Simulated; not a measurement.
# CH3CuF3OP: one molecule under many settings

Aim: run CH3CuF3OP under a spread of inputs, and see what each costs and gives.

Method: the settings change from run to run; program: unnamed code, Gaussian basis.

### 1 The geometry

The structure was relaxed beforehand with PBE0-D4 in a triple-zeta def2 set.

SMILES `C[O][Cu-][P+](F)(F)F`, 10 atoms, charge 0, spin multiplicity 1.

Atoms are counted from 1 here; the program's logs count them from 0.

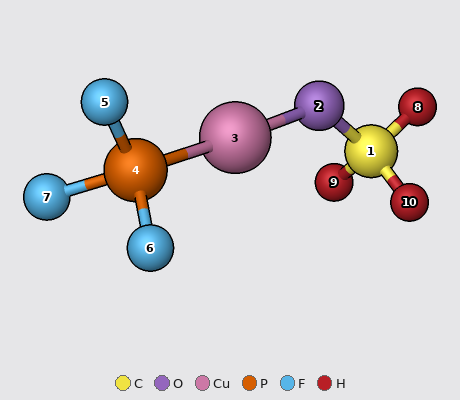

The structure; carbon yellow, oxygen purple, copper pink, phosphorus orange, fluorine blue, hydrogen red; atoms are numbered from 1 in the order of the file.

### 2 r2SCAN50/STO-3G

Options: a point charge of 0.50 e beside it, D4 dispersion.

The input, in.yaml:

```yaml
crystal:
  periodic: [false, false, false]
  atoms:
    - {symbol: C, position_ang: [0.349005, -1.957233, 1.482013]}
    - {symbol: O, position_ang: [0.938992, -0.865417, 0.864291]}
    - {symbol: Cu, position_ang: [0.310880, 0.393251, -0.199713]}
    - {symbol: P, position_ang: [-0.355804, 1.919947, -1.458495]}
    - {symbol: F, position_ang: [0.572533, 3.129587, -1.731014]}
    - {symbol: F, position_ang: [-1.646422, 2.674060, -1.052499]}
    - {symbol: F, position_ang: [-0.732465, 1.557132, -2.916777]}
    - {symbol: H, position_ang: [1.094201, -2.486832, 2.092454]}
    - {symbol: H, position_ang: [-0.055172, -2.688134, 0.764219]}
    - {symbol: H, position_ang: [-0.475747, -1.676371, 2.155512]}
basis:
  gaussian: {orbitals: STO-3G, point_charges: [{charge: 0.50, position_ang: [4.295, -0.111, -0.839]}]}
hamiltonian: {xc: {name: r2SCAN50}, dispersion: d4}
output: {forces: true}
```

On the command line:

```bash
> dft run in.yaml --threads 4 --pin off --events-out ev --progress --plain --max-ram 11315MiB
```

The log of the run, shortened:

```text
Functional definition: r2SCAN50
  name "r2SCAN50"
  cite "Bursch, Neugebauer, Ehlert & Grimme, J. Chem. Phys. 156, 134105 (2022) doi:10.1063/5.0086040"
  cite "Furness, Kaplan, Ning, Perdew & Sun, J. Phys. Chem. Lett. 11, 8208 (2020) doi:10.1021/acs.jpclett.0c02405"
  cite "Furness, Kaplan, Ning, Perdew & Sun, J. Phys. Chem. Lett. 11, 9248 (2020) doi:10.1021/acs.jpclett.0c03077"
  parent r2scan
[...]
667 factors; integrals over basis functions are off by at most 6.6e-4 eV
[...]
a density is far from that of the atoms, so the factors are made again for it
699 factors; integrals over basis functions are off by at most 3.9e-5 eV
[...]
mean field -64426.65941990 eV, -2367.6360637232 hartree, gradient 1.5e-7 eV, S^2 0.000000; 0 other end points of the search recorded, 0 dependent functions left out
[...]
reference -64426.65942379 eV, -2367.6360638659 hartree; 44, 44 occupied and 11, 11 virtual orbitals, 699 factors
Total energy: -64426.72980216 eV, -2367.6386502233 hartree
Atom 0 at     0.349005    -1.957233     1.482013 Å, force    -1.545981    -1.411480     0.823444 eV/Å
Atom 1 at     0.938992    -0.865417     0.864291 Å, force    -0.214141     3.956016    -3.167079 eV/Å
Atom 2 at     0.310880     0.393251    -0.199713 Å, force     2.361351    -2.769328     2.107356 eV/Å
Atom 3 at    -0.355804     1.919947    -1.458495 Å, force     0.925771    -4.551867     3.550598 eV/Å
Atom 4 at     0.572533     3.129587    -1.731014 Å, force     1.901056     3.003302    -0.675727 eV/Å
Atom 5 at    -1.646422     2.674060    -1.052499 Å, force    -2.923500     2.445672     0.985256 eV/Å
Atom 6 at    -0.732465     1.557132    -2.916777 Å, force    -0.538282    -0.980983    -3.569649 eV/Å
Atom 7 at     1.094201    -2.486832     2.092454 Å, force     0.162417     0.135318    -0.049381 eV/Å
Atom 8 at    -0.055172    -2.688134     0.764219 Å, force     0.029999     0.142289     0.034372 eV/Å
Atom 9 at    -0.475747    -1.676371     2.155512 Å, force     0.040704    -0.003049    -0.123524 eV/Å
Dipole moment:    -0.589735     0.176400    -0.211899 e Å
```

It took 37 s on 4 threads of Arm Neoverse V2, shared host.

Largest force 5.847 eV/Å, dipole 3.13 D.

### 3 wPBEh/def2-TZVP

Set apart from the defaults: atoms shaken by 0.15 Å, the search for lower states set to light.

The input, in.yaml:

```yaml
crystal:
  periodic: [false, false, false]
  atoms:
    - {symbol: C, position_ang: [0.213286, -2.114069, 1.434045]}
    - {symbol: O, position_ang: [1.008292, -0.870993, 1.081434]}
    - {symbol: Cu, position_ang: [0.436123, 0.531742, -0.035492]}
    - {symbol: P, position_ang: [-0.370909, 1.985809, -1.285676]}
    - {symbol: F, position_ang: [0.455189, 3.318770, -1.500005]}
    - {symbol: F, position_ang: [-1.319274, 2.826461, -1.116588]}
    - {symbol: F, position_ang: [-0.668816, 1.614595, -2.895852]}
    - {symbol: H, position_ang: [0.927225, -2.474884, 2.065191]}
    - {symbol: H, position_ang: [0.107832, -2.576006, 0.661680]}
    - {symbol: H, position_ang: [-0.589101, -1.608802, 2.389004]}
basis:
  gaussian: {orbitals: def2-TZVP}
hamiltonian: {xc: {name: wPBEh}}
scf: {lower_state_search: light}
output: {forces: true}
```

Same command.

The log of the run, shortened:

```text
Functional definition: wPBEh
  name "wPBEh"
  cite "Heyd, Scuseria & Ernzerhof, J. Chem. Phys. 118, 8207 (2003) doi:10.1063/1.1564060"
  cite "Krukau, Vydrov, Izmaylov & Scuseria, J. Chem. Phys. 125, 224106 (2006) doi:10.1063/1.2404663"
  cite "Heyd & Scuseria, J. Chem. Phys. 120, 7274 (2004) doi:10.1063/1.1668634"
  cite "Ernzerhof & Perdew, J. Chem. Phys. 109, 3313 (1998) doi:10.1063/1.476928"
  cite "Perdew, Burke & Ernzerhof, Phys. Rev. Lett. 77, 3865 (1996) doi:10.1103/PhysRevLett.77.3865"
  parent pbe
[...]
1755 factors; their error is unknown
99 factors; integrals over basis functions are off by at most 5.1e-7 eV
[...]
mean field -65196.06946081 eV, -2395.9113612018 hartree, gradient 1.7e-5 eV, S^2 0.000000; 0 other end points of the search recorded, 0 dependent functions left out
[...]
Atom 0 at     0.213286    -2.114069     1.434045 Å, force     1.060059    11.512570    10.753009 eV/Å
Atom 1 at     1.008292    -0.870993     1.081434 Å, force    -1.496539     0.210978    -1.167642 eV/Å
Atom 2 at     0.436123     0.531742    -0.035492 Å, force     0.126169    -1.742172     0.988317 eV/Å
Atom 3 at    -0.370909     1.985809    -1.285676 Å, force    17.526615   -12.385617    -6.834874 eV/Å
Atom 4 at     0.455189     3.318770    -1.500005 Å, force     4.497693    -0.465648    -0.815341 eV/Å
Atom 5 at    -1.319274     2.826461    -1.116588 Å, force   -22.462473    13.014929     4.858036 eV/Å
Atom 6 at    -0.668816     1.614595    -2.895852 Å, force     0.700259     0.094057     2.807619 eV/Å
Atom 7 at     0.927225    -2.474884     2.065191 Å, force     1.654712    -2.223536     1.647595 eV/Å
Atom 8 at     0.107832    -2.576006     0.661680 Å, force    -2.821867    -5.734638    -8.661288 eV/Å
Atom 9 at    -0.589101    -1.608802     2.389004 Å, force     1.215372    -2.280925    -3.575430 eV/Å
Dipole moment:    -0.515482     0.400250    -0.202368 e Å
```

It took 8.5 s on 4 threads of Arm Neoverse V2, shared host; peak memory 0.95 GiB.

Largest force 26.411 eV/Å, dipole 3.28 D.

### 4 wB97M-V/6-31G

The input, in.yaml:

```yaml
crystal:
  periodic: [false, false, false]
  atoms:
    - {symbol: C, position_ang: [0.349005, -1.957233, 1.482013]}
    - {symbol: O, position_ang: [0.938992, -0.865417, 0.864291]}
    - {symbol: Cu, position_ang: [0.310880, 0.393251, -0.199713]}
    - {symbol: P, position_ang: [-0.355804, 1.919947, -1.458495]}
    - {symbol: F, position_ang: [0.572533, 3.129587, -1.731014]}
    - {symbol: F, position_ang: [-1.646422, 2.674060, -1.052499]}
    - {symbol: F, position_ang: [-0.732465, 1.557132, -2.916777]}
    - {symbol: H, position_ang: [1.094201, -2.486832, 2.092454]}
    - {symbol: H, position_ang: [-0.055172, -2.688134, 0.764219]}
    - {symbol: H, position_ang: [-0.475747, -1.676371, 2.155512]}
basis:
  gaussian: {orbitals: 6-31G}
hamiltonian: {xc: {name: wB97M-V}}
```

Launched as before.

The log of the run, shortened:

```text
Functional definition: wB97M-V
  name "wB97M-V"
  cite "Mardirossian & Head-Gordon, J. Chem. Phys. 144, 214110 (2016) doi:10.1063/1.4952647"
  cite "Becke, J. Chem. Phys. 107, 8554 (1997) doi:10.1063/1.475007"
  cite "Vydrov & Van Voorhis, J. Chem. Phys. 133, 244103 (2010) doi:10.1063/1.3521275"
  # Of w^i u^j: cxij and so on, Table III.
[...]
  gx(w, u) = 1 - cx + cx01*u + cx10*w
  gss(w, u) = css00 + css04*u^4 + css10*w + css20*w^2 + css43*w^4*u^3
  gos(w, u) = cos00 + cos10*w + (cos20 + cos21*u)*w^2 + (cos60 + cos61*u)*w^6
[...]
      + integral(e_c_pw_mod_opposite_spin*gos(b97_w_opposite, b97_u_opposite)) + vv10(b, c)
949 factors; integrals over basis functions are off by at most 2.0e-4 eV
325 factors; integrals over basis functions are off by at most 8.4e-5 eV
[...]
mean field -65194.48518607 eV, -2395.8531401789 hartree, gradient 4.8e-5 eV, S^2 0.000000; 0 other end points of the search recorded, 0 dependent functions left out
reference -65194.48524449 eV, -2395.8531423258 hartree; 44, 44 occupied and 49, 49 virtual orbitals, 949 factors
Total energy: -65194.48524449 eV, -2395.8531423258 hartree
```

Run time: 9.5 s. Hardware: 4 threads of Arm Neoverse V2, shared host.

### 5 wB97X-V/def2-mTZVPP

Set apart from the defaults: charge +1, multiplicity 2, coordinates scaled by 0.92, a grid of angular degree 11, finite nuclei, the search for lower states set to light.

The input, in.yaml:

```yaml
crystal:
  periodic: [false, false, false]
  atoms:
    - {symbol: C, position_ang: [0.321085, -1.800655, 1.363452]}
    - {symbol: O, position_ang: [0.863873, -0.796184, 0.795148]}
    - {symbol: Cu, position_ang: [0.286009, 0.361790, -0.183736]}
    - {symbol: P, position_ang: [-0.327340, 1.766351, -1.341815]}
    - {symbol: F, position_ang: [0.526730, 2.879220, -1.592533]}
    - {symbol: F, position_ang: [-1.514708, 2.460135, -0.968300]}
    - {symbol: F, position_ang: [-0.673868, 1.432562, -2.683435]}
    - {symbol: H, position_ang: [1.006665, -2.287885, 1.925058]}
    - {symbol: H, position_ang: [-0.050758, -2.473083, 0.703081]}
    - {symbol: H, position_ang: [-0.437687, -1.542261, 1.983071]}
basis:
  gaussian: {orbitals: def2-mTZVPP, final_grid: {core_spheres: 5, valence_spheres: 4, degree: 11}, nuclear_model: gaussian}
total_charge: 1
magnetization: {spin_polarized: true, initial_magnetization: 1}
hamiltonian: {xc: {name: wB97X-V}}
scf: {lower_state_search: light}
```

Launched as before.

The log of the run, shortened:

```text
Functional definition: wB97X-V
  name "wB97X-V"
  cite "Mardirossian & Head-Gordon, Phys. Chem. Chem. Phys. 16, 9904 (2014) doi:10.1039/C3CP54374A"
  cite "Becke, J. Chem. Phys. 107, 8554 (1997) doi:10.1063/1.475007"
  cite "Vydrov & Van Voorhis, J. Chem. Phys. 133, 244103 (2010) doi:10.1063/1.3521275"
[...]
      + integral(e_c_pw_opposite_spin*poly(b97_u_opposite, cos0, cos1)) + vv10(b, c)
1623 factors; their error is unknown
422 factors; integrals over basis functions are off by at most 4.5e-6 eV
[...]
mean field -65199.67784158 eV, -2396.0439667491 hartree, gradient 8.1e-6 eV, S^2 0.754703; 2 other end points of the search recorded, 0 dependent functions left out
reference -65199.67783950 eV, -2396.0439666726 hartree; 44, 43 occupied and 146, 147 virtual orbitals, 1623 factors
Total energy: -65199.67783950 eV, -2396.0439666726 hartree
```

It took 32 s on 4 threads of Arm Neoverse V2, shared host; peak memory 1.6 GiB.

⟨S²⟩ 0.755.

### 6 wB97M-V/cc-pVDZ

This run has charge +1, multiplicity 2, restricted open-shell orbitals.

The input, in.yaml:

```yaml
crystal:
  periodic: [false, false, false]
  atoms:
    - {symbol: C, position_ang: [0.349005, -1.957233, 1.482013]}
    - {symbol: O, position_ang: [0.938992, -0.865417, 0.864291]}
    - {symbol: Cu, position_ang: [0.310880, 0.393251, -0.199713]}
    - {symbol: P, position_ang: [-0.355804, 1.919947, -1.458495]}
    - {symbol: F, position_ang: [0.572533, 3.129587, -1.731014]}
    - {symbol: F, position_ang: [-1.646422, 2.674060, -1.052499]}
    - {symbol: F, position_ang: [-0.732465, 1.557132, -2.916777]}
    - {symbol: H, position_ang: [1.094201, -2.486832, 2.092454]}
    - {symbol: H, position_ang: [-0.055172, -2.688134, 0.764219]}
    - {symbol: H, position_ang: [-0.475747, -1.676371, 2.155512]}
basis:
  gaussian: {orbitals: cc-pVDZ}
total_charge: 1
magnetization: {spin_polarized: false, initial_magnetization: 1}
hamiltonian: {xc: {name: wB97M-V}}
```

Same command.

The log of the run, shortened:

```text
Functional definition: wB97M-V
  name "wB97M-V"
  cite "Mardirossian & Head-Gordon, J. Chem. Phys. 144, 214110 (2016) doi:10.1063/1.4952647"
  cite "Becke, J. Chem. Phys. 107, 8554 (1997) doi:10.1063/1.475007"
  cite "Vydrov & Van Voorhis, J. Chem. Phys. 133, 244103 (2010) doi:10.1063/1.3521275"
  # Of w^i u^j: cxij and so on, Table III.
[...]
  gx(w, u) = 1 - cx + cx01*u + cx10*w
  gss(w, u) = css00 + css04*u^4 + css10*w + css20*w^2 + css43*w^4*u^3
  gos(w, u) = cos00 + cos10*w + (cos20 + cos21*u)*w^2 + (cos60 + cos61*u)*w^6
[...]
      + integral(e_c_pw_mod_opposite_spin*gos(b97_w_opposite, b97_u_opposite)) + vv10(b, c)
1428 factors; integrals over basis functions are off by at most 9.0e-4 eV
317 factors; integrals over basis functions are off by at most 1.4e-5 eV
[...]
mean field -65202.73892568 eV, -2396.1564595150 hartree, gradient 4.5e-6 eV, S^2 0.750000; 2 other end points of the search recorded, 0 dependent functions left out
reference -65202.73898871 eV, -2396.1564618312 hartree; 44, 43 occupied and 102, 103 virtual orbitals, 1428 factors
Total energy: -65202.73898871 eV, -2396.1564618312 hartree
```

Wall time 55 s (4 threads of Arm Neoverse V2, shared host); peak memory 1.1 GiB.

(Continued in part 2 of 2.)
